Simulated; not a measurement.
The structure in question:

```
W
1.0
     3.09496   -0.00997    0.06389
    -0.00997    3.03545   -0.00399
     0.06389   -0.00399    3.12774
W
2
Direct
  0.00000 0.00000 0.00000
  0.50000 0.50000 0.50000
```

> Summarise the structure in words.

The element is tungsten. Strictly the space group is P-1 (No. 2, within 0.01 Å). It is a distorted form of a body-centred cubic structure, space group Im-3m (No. 229) within 0.25 Å: body-centred cubic (W type). The cell holds two atoms. About every W there are eight W in a cubic arrangement at 2.63 to 2.72 Å. Not all metal-metal contacts are counted. The bonds build a three-dimensional framework.

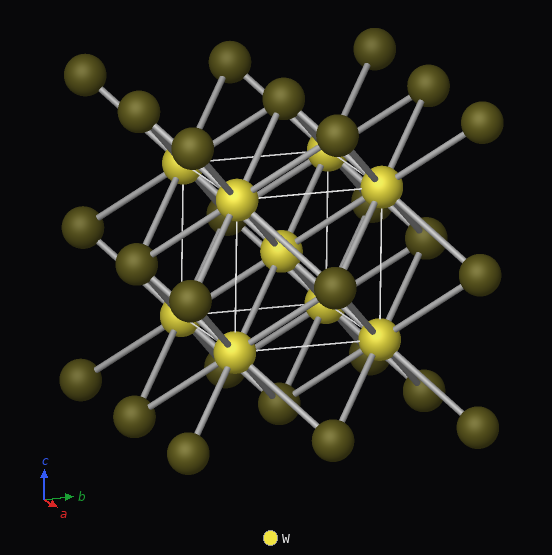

The image is a ball-and-stick drawing of a crystal, viewed slightly off an axis. The drawn cell (a repeat of the simulation cell) is outlined; an atom on or near a face, edge or corner is repeated at each equivalent position. Every bond is drawn to its end, so some atoms lie outside the box, in fainter colours.

It goes back to a measured structure from the Crystallography Open Database. The cell was then strained or its atoms displaced on purpose. It was the input of a calculation with the program.

At this level of theory the cell isn't at rest (compressed, at 35 GPa), so its distances can differ from those at equilibrium, the more so the softer the solid.

Timing: the PBE single point behind this took 20 s on one thread (processor not recorded). The program was a development build.
